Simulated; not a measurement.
**BAsH₂ (singlet): PBE, BLYP, r2SCAN, B97M-V, PBE0, B3LYP, wB97M-V, B2PLYP over vertical spin and charge gaps, def2-QZVPP**

Aim: run BAsH₂ (singlet) with these functionals over vertical spin and charge gaps, and hold them against the top wave-function level at the same points.

The runs use an electronic-structure code, Gaussian basis; def2-QZVPP, all electrons in the functionals, frozen cores in the correlation of double hybrids and RPA.

The runs, in order: PBE, BLYP, r2SCAN, B97M-V, PBE0, B3LYP, wB97M-V, B2PLYP, at charge 0, singlet; charge 0, triplet; charge 1, doublet.

6 further runs of the same task are left out: 6 set aside as unsound or not needed.

**1. What is computed**

The geometry is a PBE0/def2-TZVP stationary point (not a proven minimum). No spin-orbit coupling is included. The filled d shell of As may be among the frozen orbitals whatever the setting's name suggests; the logs give the count.

4 atoms, charge 0, spin multiplicity 1.

Atoms are counted from 1 here; the program's logs count them from 0.

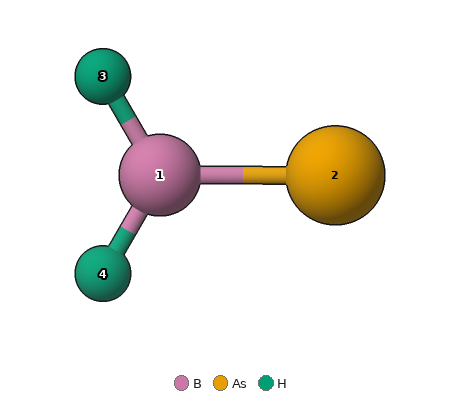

The geometry (boron pink, arsenic amber, hydrogen teal); atoms are numbered from 1 in the order of the file.

No dispersion term is added; B97M-V, wB97M-V hold VV10 nonlocal correlation. B3LYP takes the VWN-RPA correlation.

The geometry shown and the zero of energy belong to the point charge 0, singlet. The yardstick, RCCSD(T), and other wave-function levels (R restricted, U unrestricted, valence and pair active spaces) come from earlier runs.

**2. PBE, charge 0, singlet**

Input file in.yaml:

```yaml
crystal:
  periodic: [false, false, false]
  atoms:
    - {symbol: B, position_ang: [0.000000, 0.000000, 1.563557]}
    - {symbol: As, position_ang: [0.000000, 0.000000, -0.283862]}
    - {symbol: H, position_ang: [0.000000, 1.040965, 2.164713]}
    - {symbol: H, position_ang: [0.000000, -1.040965, 2.164713]}
basis:
  gaussian: {orbitals: "def2-QZVPP.json"}
magnetization: {spin_polarized: true, initial_magnetization: 0}
hamiltonian: {xc: {name: PBE}}
output: {orbitals: {seedname: orbitals}}
```

Command:

```console
$ dft run in.yaml --threads 1 --pin off --events-out ev --progress --plain --max-ram 2393MiB
```

The log of the run:

```text
Functional definition: PBE
  name "PBE"
  cite "Perdew, Burke & Ernzerhof, Phys. Rev. Lett. 77, 3865 (1996) doi:10.1103/PhysRevLett.77.3865"
  parent pbe
  parameter kappa = 0.804
  parameter beta = 0.06672455060314922
  exchange = pbe_x(kappa = kappa, mu = beta*pi^2/3)
  correlation = pbe_c(beta = beta)
812 factors; their error is unknown
mean field evaluation 1: about -61527.1157 eV, gradient 4.5e1 eV
mean field evaluation 2: about -61467.5515 eV, gradient 8.9e1 eV
mean field evaluation 4: about -61539.0301 eV, gradient 8.9e0 eV
mean field evaluation 8: about -61539.3665 eV, gradient 4.9e-2 eV
mean field evaluation 16: about -61539.3617 eV, gradient 6.7e-6 eV
mean field evaluation 32: about -61538.4828 eV, gradient 9.9e0 eV
mean field evaluation 64: about -61537.7527 eV, gradient 1.2e0 eV
mean field -61539.37933410 eV, -2261.5304776385 hartree, gradient 1.5e-5 eV, S^2 0.265808; 10 other end points of the search recorded, 0 dependent functions left out
reference -61539.37937169 eV, -2261.5304790200 hartree; 20, 20 occupied and 186, 186 virtual orbitals, 812 factors
Total energy: -61539.37937169 eV, -2261.5304790200 hartree
```

Wall time 31 s (1 thread of Arm Neoverse V1, shared host); peak memory 0.44 GiB.

From the report: ⟨S²⟩ of the determinant 0.266 (pure singlet: 0.00).

**3. PBE, charge 0, triplet**

Edit in.yaml of step 2 so:

```diff
@@ -9,3 +9,3 @@
   gaussian: {orbitals: "def2-QZVPP.json"}
-magnetization: {spin_polarized: true, initial_magnetization: 0}
+magnetization: {spin_polarized: true, initial_magnetization: 2}
 hamiltonian: {xc: {name: PBE}}
```

The command is unchanged.

The log of the run:

```text
Functional definition: PBE
  name "PBE"
  cite "Perdew, Burke & Ernzerhof, Phys. Rev. Lett. 77, 3865 (1996) doi:10.1103/PhysRevLett.77.3865"
  parent pbe
  parameter kappa = 0.804
  parameter beta = 0.06672455060314922
  exchange = pbe_x(kappa = kappa, mu = beta*pi^2/3)
  correlation = pbe_c(beta = beta)
812 factors; their error is unknown
mean field evaluation 1: about -61532.9197 eV, gradient 3.2e1 eV
mean field evaluation 2: about -61499.2921 eV, gradient 6.8e1 eV
mean field evaluation 4: about -61538.9089 eV, gradient 5.9e0 eV
mean field evaluation 8: about -61539.0497 eV, gradient 2.1e-1 eV
mean field evaluation 16: about -61539.0453 eV, gradient 8.1e-5 eV
mean field evaluation 32: about -61538.8408 eV, gradient 1.6e0 eV
mean field -61539.04530539 eV, -2261.5182023099 hartree, gradient 1.0e-5 eV, S^2 2.003536; 4 other end points of the search recorded, 0 dependent functions left out
reference -61539.04534506 eV, -2261.5182037678 hartree; 21, 19 occupied and 185, 187 virtual orbitals, 812 factors
Total energy: -61539.04534506 eV, -2261.5182037678 hartree
```

It took 14 s on 1 thread of Arm Neoverse V1, shared host; peak memory 0.37 GiB.

From the report: ⟨S²⟩ of the determinant 2.004 (pure triplet: 2.00).

From charge 0, singlet: +0.334 eV.

**4. PBE, charge 1, doublet**

Edit in.yaml of step 3 so:

```diff
@@ -9,3 +9,4 @@
   gaussian: {orbitals: "def2-QZVPP.json"}
-magnetization: {spin_polarized: true, initial_magnetization: 2}
+total_charge: 1
+magnetization: {spin_polarized: true, initial_magnetization: 1}
 hamiltonian: {xc: {name: PBE}}
```

Same command.

The log of the run:

```text
Functional definition: PBE
  name "PBE"
  cite "Perdew, Burke & Ernzerhof, Phys. Rev. Lett. 77, 3865 (1996) doi:10.1103/PhysRevLett.77.3865"
  parent pbe
  parameter kappa = 0.804
  parameter beta = 0.06672455060314922
  exchange = pbe_x(kappa = kappa, mu = beta*pi^2/3)
  correlation = pbe_c(beta = beta)
812 factors; their error is unknown
mean field evaluation 1: about -61518.4854 eV, gradient 4.3e1 eV
mean field evaluation 2: about -61446.5149 eV, gradient 8.9e1 eV
mean field evaluation 4: about -61530.0267 eV, gradient 9.6e0 eV
mean field evaluation 8: about -61530.3149 eV, gradient 6.5e-2 eV
mean field evaluation 16: about -61530.3098 eV, gradient 4.3e-5 eV
mean field evaluation 32: about -61530.0638 eV, gradient 5.8e0 eV
mean field -61530.30977168 eV, -2261.1971773673 hartree, gradient 4.2e-5 eV, S^2 0.754233; 4 other end points of the search recorded, 0 dependent functions left out
reference -61530.30981129 eV, -2261.1971788231 hartree; 20, 19 occupied and 186, 187 virtual orbitals, 812 factors
Total energy: -61530.30981129 eV, -2261.1971788231 hartree
```

Run time: 17 s. Hardware: 1 thread of Arm Neoverse V1, shared host; peak memory 0.38 GiB.

From the report: ⟨S²⟩ of the determinant 0.754 (pure doublet: 0.75).

From charge 0, singlet: +9.070 eV.

**5. BLYP, charge 0, singlet**

Edit in.yaml of step 4 so:

```diff
@@ -9,5 +9,3 @@
   gaussian: {orbitals: "def2-QZVPP.json"}
-total_charge: 1
-magnetization: {spin_polarized: true, initial_magnetization: 1}
-hamiltonian: {xc: {name: PBE}}
-output: {orbitals: {seedname: orbitals}}
+magnetization: {spin_polarized: true, initial_magnetization: 0}
+hamiltonian: {xc: {name: BLYP}}
```

Same command.

The log of the run, shortened:

```text
Functional definition: BLYP
  name "BLYP"
  cite "Becke, Phys. Rev. A 38, 3098 (1988) doi:10.1103/PhysRevA.38.3098"
  cite "Lee, Yang & Parr, Phys. Rev. B 37, 785 (1988) doi:10.1103/PhysRevB.37.785"
[...]
812 factors; their error is unknown
[...]
mean field -61550.87948827 eV, -2261.9531005095 hartree, gradient 1.3e-5 eV, S^2 0.222352; 11 other end points of the search recorded, 0 dependent functions left out
reference -61550.87977100 eV, -2261.9531108996 hartree; 20, 20 occupied and 186, 186 virtual orbitals, 812 factors
Total energy: -61550.87977100 eV, -2261.9531108996 hartree
```

Run time: 37 s. Hardware: 1 thread of Arm Neoverse V1, shared host; peak memory 0.44 GiB.

From the report: ⟨S²⟩ of the determinant 0.222 (pure singlet: 0.00).

**6. BLYP, charge 0, triplet**

Edit in.yaml of step 5 so:

```diff
@@ -9,3 +9,3 @@
   gaussian: {orbitals: "def2-QZVPP.json"}
-magnetization: {spin_polarized: true, initial_magnetization: 0}
+magnetization: {spin_polarized: true, initial_magnetization: 2}
 hamiltonian: {xc: {name: BLYP}}
```

The command is unchanged.

The log of the run:

```text
Functional definition: BLYP
  name "BLYP"
  cite "Becke, Phys. Rev. A 38, 3098 (1988) doi:10.1103/PhysRevA.38.3098"
  cite "Lee, Yang & Parr, Phys. Rev. B 37, 785 (1988) doi:10.1103/PhysRevB.37.785"
  parameter beta = 0.0042
  parameter a = 0.04918
  parameter b = 0.132
  parameter c = 0.2533
  parameter d = 0.349
  exchange = b88_x(beta = beta)
  correlation = lyp_c(a = a, b = b, c = c, d = d)
812 factors; their error is unknown
mean field evaluation 1: about -61543.9083 eV, gradient 3.3e1 eV
mean field evaluation 2: about -61508.5819 eV, gradient 7.0e1 eV
mean field evaluation 4: about -61550.3211 eV, gradient 6.2e0 eV
mean field evaluation 8: about -61550.4778 eV, gradient 2.0e-1 eV
mean field evaluation 16: about -61550.4731 eV, gradient 8.5e-5 eV
mean field -61550.47308632 eV, -2261.9381655132 hartree, gradient 1.7e-5 eV, S^2 2.002419; 3 other end points of the search recorded, 0 dependent functions left out
reference -61550.47337435 eV, -2261.9381760980 hartree; 21, 19 occupied and 185, 187 virtual orbitals, 812 factors
Total energy: -61550.47337435 eV, -2261.9381760980 hartree
```

Wall time 15 s (1 thread of Arm Neoverse V1, shared host); peak memory 0.37 GiB.

From the report: ⟨S²⟩ of the determinant 2.002 (pure triplet: 2.00).

From charge 0, singlet: +0.406 eV.

**7. BLYP, charge 1, doublet**

Edit in.yaml of step 6 so:

```diff
@@ -9,3 +9,4 @@
   gaussian: {orbitals: "def2-QZVPP.json"}
-magnetization: {spin_polarized: true, initial_magnetization: 2}
+total_charge: 1
+magnetization: {spin_polarized: true, initial_magnetization: 1}
 hamiltonian: {xc: {name: BLYP}}
```

Same command.

The log of the run:

```text
Functional definition: BLYP
  name "BLYP"
  cite "Becke, Phys. Rev. A 38, 3098 (1988) doi:10.1103/PhysRevA.38.3098"
  cite "Lee, Yang & Parr, Phys. Rev. B 37, 785 (1988) doi:10.1103/PhysRevB.37.785"
  parameter beta = 0.0042
  parameter a = 0.04918
  parameter b = 0.132
  parameter c = 0.2533
  parameter d = 0.349
  exchange = b88_x(beta = beta)
  correlation = lyp_c(a = a, b = b, c = c, d = d)
812 factors; their error is unknown
mean field evaluation 1: about -61529.3369 eV, gradient 4.4e1 eV
mean field evaluation 2: about -61455.6760 eV, gradient 9.0e1 eV
mean field evaluation 4: about -61541.6254 eV, gradient 9.9e0 eV
mean field evaluation 8: about -61541.9351 eV, gradient 4.8e-2 eV
mean field evaluation 16: about -61541.9299 eV, gradient 4.4e-5 eV
mean field evaluation 32: about -61541.6979 eV, gradient 5.6e0 eV
mean field -61541.92988946 eV, -2261.6242088193 hartree, gradient 4.0e-5 eV, S^2 0.752614; 3 other end points of the search recorded, 0 dependent functions left out
reference -61541.93016980 eV, -2261.6242191215 hartree; 20, 19 occupied and 186, 187 virtual orbitals, 812 factors
Total energy: -61541.93016980 eV, -2261.6242191215 hartree
```

Wall time 18 s (1 thread of Arm Neoverse V1, shared host); peak memory 0.38 GiB.

From the report: ⟨S²⟩ of the determinant 0.753 (pure doublet: 0.75).

From charge 0, singlet: +8.950 eV.

**8. r2SCAN, charge 0, singlet**

Edit in.yaml of step 7 so:

```diff
@@ -9,4 +9,3 @@
   gaussian: {orbitals: "def2-QZVPP.json"}
-total_charge: 1
-magnetization: {spin_polarized: true, initial_magnetization: 1}
-hamiltonian: {xc: {name: BLYP}}
+magnetization: {spin_polarized: true, initial_magnetization: 0}
+hamiltonian: {xc: {name: r2SCAN}}
```

Same command.

The log of the run, shortened:

```text
Functional definition: r2SCAN
  name "r2SCAN"
  cite "Furness, Kaplan, Ning, Perdew & Sun, J. Phys. Chem. Lett. 11, 8208 (2020) doi:10.1021/acs.jpclett.0c02405"
  cite "Furness, Kaplan, Ning, Perdew & Sun, J. Phys. Chem. Lett. 11, 9248 (2020) doi:10.1021/acs.jpclett.0c03077"
  parent r2scan
[...]
812 factors; their error is unknown
[...]
mean field -61548.88183439 eV, -2261.8796880832 hartree, gradient 2.7e-5 eV, S^2 0.562766; 7 other end points of the search recorded, 0 dependent functions left out
reference -61548.88185028 eV, -2261.8796886671 hartree; 20, 20 occupied and 186, 186 virtual orbitals, 812 factors
Total energy: -61548.88185028 eV, -2261.8796886671 hartree
```

Run time: 56 s. Hardware: 1 thread of Arm Neoverse V1, shared host; peak memory 0.47 GiB.

From the report: ⟨S²⟩ of the determinant 0.563 (pure singlet: 0.00). The determinant is far from a pure spin state, so its energy mixes those of several spin states (harmless only where they are near-degenerate, as at dissociation).

**9. r2SCAN, charge 0, triplet**

Edit in.yaml of step 8 so:

```diff
@@ -9,3 +9,3 @@
   gaussian: {orbitals: "def2-QZVPP.json"}
-magnetization: {spin_polarized: true, initial_magnetization: 0}
+magnetization: {spin_polarized: true, initial_magnetization: 2}
 hamiltonian: {xc: {name: r2SCAN}}
```

Same command.

The log of the run:

```text
Functional definition: r2SCAN
  name "r2SCAN"
  cite "Furness, Kaplan, Ning, Perdew & Sun, J. Phys. Chem. Lett. 11, 8208 (2020) doi:10.1021/acs.jpclett.0c02405"
  cite "Furness, Kaplan, Ning, Perdew & Sun, J. Phys. Chem. Lett. 11, 9248 (2020) doi:10.1021/acs.jpclett.0c03077"
  parent r2scan
  parameter k0 = 0.174
  parameter k1 = 0.065
  parameter a1 = 4.9479
  exchange = r2scan_x(k0 = k0, k1 = k1, a1 = a1)
  correlation = r2scan_c
812 factors; their error is unknown
mean field evaluation 1: about -61544.1009 eV, gradient 2.7e1 eV
mean field evaluation 2: about -61523.3657 eV, gradient 5.6e1 eV
mean field evaluation 4: about -61548.6241 eV, gradient 4.5e0 eV
mean field evaluation 8: about -61548.6880 eV, gradient 1.6e-1 eV
mean field evaluation 16: about -61548.6881 eV, gradient 4.9e-5 eV
mean field -61548.68813327 eV, -2261.8725696986 hartree, gradient 4.9e-5 eV, S^2 2.007801; 1 other end points of the search recorded, 0 dependent functions left out
reference -61548.68814914 eV, -2261.8725702818 hartree; 21, 19 occupied and 185, 187 virtual orbitals, 812 factors
Total energy: -61548.68814914 eV, -2261.8725702818 hartree
```

It took 15 s on 1 thread of Arm Neoverse V1, shared host; peak memory 0.27 GiB.

From the report: ⟨S²⟩ of the determinant 2.008 (pure triplet: 2.00).

From charge 0, singlet: +0.194 eV.

**10. r2SCAN, charge 1, doublet**

Edit in.yaml of step 9 so:

```diff
@@ -9,3 +9,4 @@
   gaussian: {orbitals: "def2-QZVPP.json"}
-magnetization: {spin_polarized: true, initial_magnetization: 2}
+total_charge: 1
+magnetization: {spin_polarized: true, initial_magnetization: 1}
 hamiltonian: {xc: {name: r2SCAN}}
```

Launched as before.

The log of the run:

```text
Functional definition: r2SCAN
  name "r2SCAN"
  cite "Furness, Kaplan, Ning, Perdew & Sun, J. Phys. Chem. Lett. 11, 8208 (2020) doi:10.1021/acs.jpclett.0c02405"
  cite "Furness, Kaplan, Ning, Perdew & Sun, J. Phys. Chem. Lett. 11, 9248 (2020) doi:10.1021/acs.jpclett.0c03077"
  parent r2scan
  parameter k0 = 0.174
  parameter k1 = 0.065
  parameter a1 = 4.9479
  exchange = r2scan_x(k0 = k0, k1 = k1, a1 = a1)
  correlation = r2scan_c
812 factors; their error is unknown
mean field evaluation 1: about -61530.5112 eV, gradient 3.7e1 eV
mean field evaluation 2: about -61467.5272 eV, gradient 8.2e1 eV
mean field evaluation 4: about -61539.5808 eV, gradient 7.4e0 eV
mean field evaluation 8: about -61539.7368 eV, gradient 6.2e-2 eV
mean field evaluation 16: about -61539.7317 eV, gradient 9.9e-5 eV
mean field -61539.73165164 eV, -2261.5434250695 hartree, gradient 1.2e-5 eV, S^2 0.756371; 1 other end points of the search recorded, 0 dependent functions left out
reference -61539.73166655 eV, -2261.5434256175 hartree; 20, 19 occupied and 186, 187 virtual orbitals, 812 factors
Total energy: -61539.73166655 eV, -2261.5434256175 hartree
```

Run time: 19 s. Hardware: 1 thread of Arm Neoverse V1, shared host; peak memory 0.4 GiB.

From the report: ⟨S²⟩ of the determinant 0.756 (pure doublet: 0.75).

From charge 0, singlet: +9.150 eV.

**11. B97M-V, charge 0, singlet**

Edit in.yaml of step 10 so:

```diff
@@ -9,4 +9,3 @@
   gaussian: {orbitals: "def2-QZVPP.json"}
-total_charge: 1
-magnetization: {spin_polarized: true, initial_magnetization: 1}
-hamiltonian: {xc: {name: r2SCAN}}
+magnetization: {spin_polarized: true, initial_magnetization: 0}
+hamiltonian: {xc: {name: B97M-V}}
```

Same command.

The log of the run, shortened:

```text
Functional definition: B97M-V
  name "B97M-V"
  cite "Mardirossian & Head-Gordon, J. Chem. Phys. 142, 074111 (2015) doi:10.1063/1.4907719"
  cite "Becke, J. Chem. Phys. 107, 8554 (1997) doi:10.1063/1.475007"
  cite "Vydrov & Van Voorhis, J. Chem. Phys. 133, 244103 (2010) doi:10.1063/1.3521275"
  # Of w^i u^j: cxij and so on, Table III.
[...]
  gx(w, u) = cx00 + cx01*u + cx02*u^2 + (cx10 + cx11*u)*w
  gss(w, u) = css00 + css02*u^2 + css10*w + (css32*w^3 + css42*w^4)*u^2
  gos(w, u) = cos00 + cos01*u + cos03*u^3 + cos10*w + cos32*w^3*u^2
[...]
      + integral(e_c_pw_mod_opposite_spin*gos(b97_w_opposite, b97_u_opposite)) + vv10(b, c)
812 factors; their error is unknown
[...]
mean field -61538.69774358 eV, -2261.5054296491 hartree, gradient 2.3e-5 eV, S^2 0.338729; 9 other end points of the search recorded, 0 dependent functions left out
reference -61538.69779905 eV, -2261.5054316877 hartree; 20, 20 occupied and 186, 186 virtual orbitals, 812 factors
Total energy: -61538.69779905 eV, -2261.5054316877 hartree
```

It took 99 s on 1 thread of Arm Neoverse V1, shared host; peak memory 0.52 GiB.

From the report: ⟨S²⟩ of the determinant 0.339 (pure singlet: 0.00).

**12. B97M-V, charge 0, triplet**

Edit in.yaml of step 11 so:

```diff
@@ -9,3 +9,3 @@
   gaussian: {orbitals: "def2-QZVPP.json"}
-magnetization: {spin_polarized: true, initial_magnetization: 0}
+magnetization: {spin_polarized: true, initial_magnetization: 2}
 hamiltonian: {xc: {name: B97M-V}}
```

Same command.

The log of the run, shortened:

```text
Functional definition: B97M-V
  name "B97M-V"
  cite "Mardirossian & Head-Gordon, J. Chem. Phys. 142, 074111 (2015) doi:10.1063/1.4907719"
  cite "Becke, J. Chem. Phys. 107, 8554 (1997) doi:10.1063/1.475007"
  cite "Vydrov & Van Voorhis, J. Chem. Phys. 133, 244103 (2010) doi:10.1063/1.3521275"
  # Of w^i u^j: cxij and so on, Table III.
[...]
  gx(w, u) = cx00 + cx01*u + cx02*u^2 + (cx10 + cx11*u)*w
  gss(w, u) = css00 + css02*u^2 + css10*w + (css32*w^3 + css42*w^4)*u^2
  gos(w, u) = cos00 + cos01*u + cos03*u^3 + cos10*w + cos32*w^3*u^2
[...]
      + integral(e_c_pw_mod_opposite_spin*gos(b97_w_opposite, b97_u_opposite)) + vv10(b, c)
812 factors; their error is unknown
[...]
mean field -61538.45372907 eV, -2261.4964622814 hartree, gradient 3.3e-5 eV, S^2 2.006282; 0 other end points of the search recorded, 0 dependent functions left out
reference -61538.45378618 eV, -2261.4964643798 hartree; 21, 19 occupied and 185, 187 virtual orbitals, 812 factors
Total energy: -61538.45378618 eV, -2261.4964643798 hartree
```

Run time: 28 s. Hardware: 1 thread of Arm Neoverse V1, shared host; peak memory 0.32 GiB.

From the report: ⟨S²⟩ of the determinant 2.006 (pure triplet: 2.00).

From charge 0, singlet: +0.244 eV.

**13. B97M-V, charge 1, doublet**

Edit in.yaml of step 12 so:

```diff
@@ -9,3 +9,4 @@
   gaussian: {orbitals: "def2-QZVPP.json"}
-magnetization: {spin_polarized: true, initial_magnetization: 2}
+total_charge: 1
+magnetization: {spin_polarized: true, initial_magnetization: 1}
 hamiltonian: {xc: {name: B97M-V}}
```

The command is unchanged.

The log of the run, shortened:

```text
Functional definition: B97M-V
  name "B97M-V"
  cite "Mardirossian & Head-Gordon, J. Chem. Phys. 142, 074111 (2015) doi:10.1063/1.4907719"
  cite "Becke, J. Chem. Phys. 107, 8554 (1997) doi:10.1063/1.475007"
  cite "Vydrov & Van Voorhis, J. Chem. Phys. 133, 244103 (2010) doi:10.1063/1.3521275"
  # Of w^i u^j: cxij and so on, Table III.
[...]
  gx(w, u) = cx00 + cx01*u + cx02*u^2 + (cx10 + cx11*u)*w
  gss(w, u) = css00 + css02*u^2 + css10*w + (css32*w^3 + css42*w^4)*u^2
  gos(w, u) = cos00 + cos01*u + cos03*u^3 + cos10*w + cos32*w^3*u^2
[...]
      + integral(e_c_pw_mod_opposite_spin*gos(b97_w_opposite, b97_u_opposite)) + vv10(b, c)
812 factors; their error is unknown
[...]
mean field -61529.66273460 eV, -2261.1733991932 hartree, gradient 2.5e-5 eV, S^2 0.754783; 1 other end points of the search recorded, 0 dependent functions left out
reference -61529.66279174 eV, -2261.1734012931 hartree; 20, 19 occupied and 186, 187 virtual orbitals, 812 factors
Total energy: -61529.66279174 eV, -2261.1734012931 hartree
```

Run time: 27 s. Hardware: 1 thread of Arm Neoverse V1, shared host; peak memory 0.33 GiB.

From the report: ⟨S²⟩ of the determinant 0.755 (pure doublet: 0.75).

From charge 0, singlet: +9.035 eV.

**14. PBE0, charge 0, singlet**

Edit in.yaml of step 13 so:

```diff
@@ -9,4 +9,4 @@
   gaussian: {orbitals: "def2-QZVPP.json"}
-total_charge: 1
-magnetization: {spin_polarized: true, initial_magnetization: 1}
-hamiltonian: {xc: {name: B97M-V}}
+magnetization: {spin_polarized: true, initial_magnetization: 0}
+hamiltonian: {xc: {name: PBE0}}
+output: {orbitals: {seedname: orbitals}}
```

The command is unchanged.

The log of the run:

```text
Functional definition: PBE0
  name "PBE0"
  cite "Adamo & Barone, J. Chem. Phys. 110, 6158 (1999) doi:10.1063/1.478522"
  cite "Perdew, Burke & Ernzerhof, Phys. Rev. Lett. 77, 3865 (1996) doi:10.1103/PhysRevLett.77.3865"
  parent pbe
  parameter a = 0.25
  parameter kappa = 0.804
  parameter beta = 0.06672455060314922
  exchange = (1 - a)*pbe_x(kappa = kappa, mu = beta*pi^2/3) + a*exact_x
  correlation = pbe_c(beta = beta)
881 factors; their error is unknown
mean field evaluation 1: about -61534.3429 eV, gradient 3.3e1 eV
mean field evaluation 2: about -61504.8483 eV, gradient 6.6e1 eV
mean field evaluation 4: about -61540.9481 eV, gradient 4.3e0 eV
mean field evaluation 8: about -61541.0033 eV, gradient 1.4e-1 eV
mean field evaluation 16: about -61541.1424 eV, gradient 2.7e-5 eV
mean field evaluation 32: about -61541.0011 eV, gradient 4.2e-1 eV
mean field -61541.20541794 eV, -2261.5975849820 hartree, gradient 8.0e-6 eV, S^2 0.456833; 6 other end points of the search recorded, 0 dependent functions left out
reference -61541.20544583 eV, -2261.5975860069 hartree; 20, 20 occupied and 186, 186 virtual orbitals, 881 factors
Total energy: -61541.20544583 eV, -2261.5975860069 hartree
```

Run time: 28 s. Hardware: 1 thread of Arm Neoverse V1, shared host; peak memory 0.46 GiB.

From the report: ⟨S²⟩ of the determinant 0.457 (pure singlet: 0.00).

[end of part 1 of 2]
